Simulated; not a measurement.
# Relaxation around an F interstitial in SnO₂

An F interstitial in SnO₂, a crystal with space group P4₂/mnm: charge state −1, in a supercell of 73 atoms. The atoms were relaxed with r²SCAN.

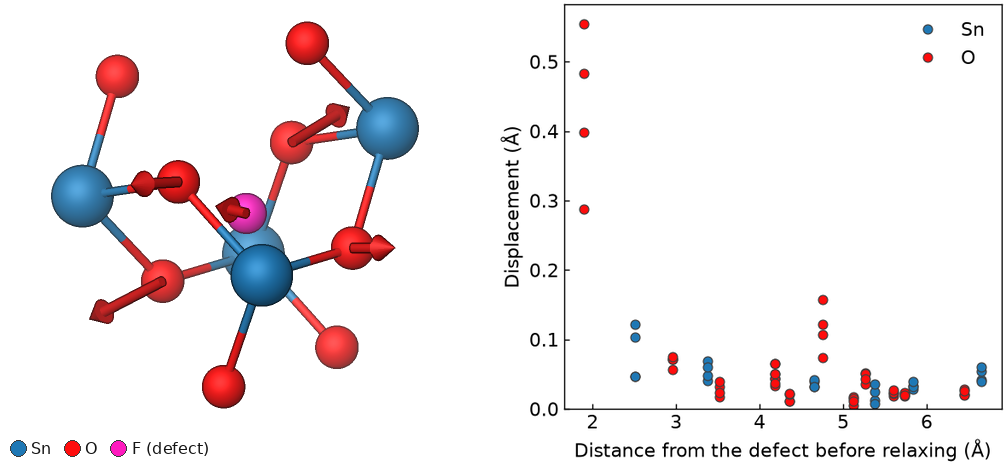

Left: the surroundings of the defect before relaxing, with arrows 3 times as long as the displacements. Right: how far each other atom moves.

The nearest neighbours of the F atom are four O. Their distance from it grows from 1.90 to 2.32 Å on average. They don't all do so alike: afterwards they lie between 2.28 and 2.39 Å away. Two Sn from farther out come as near as that, 2.24–2.28 Å away. F itself leaves the site's centre by 0.23 Å. The largest displacement of another atom is 0.55 Å; beyond 4.8 Å, half the shortest distance between a defect and its periodic image, no atom moves by more than 0.07 Å.

Measured cost: 4.6 min on 4 threads of Intel Xeon Platinum 8259CL at 2.50GHz (Skylake/Cascade Lake), shared host (relaxation of atoms, r2SCAN, Sn24O48F, 73 atoms, charge -1, k-mesh 1×1×1, cutoff 500 eV).
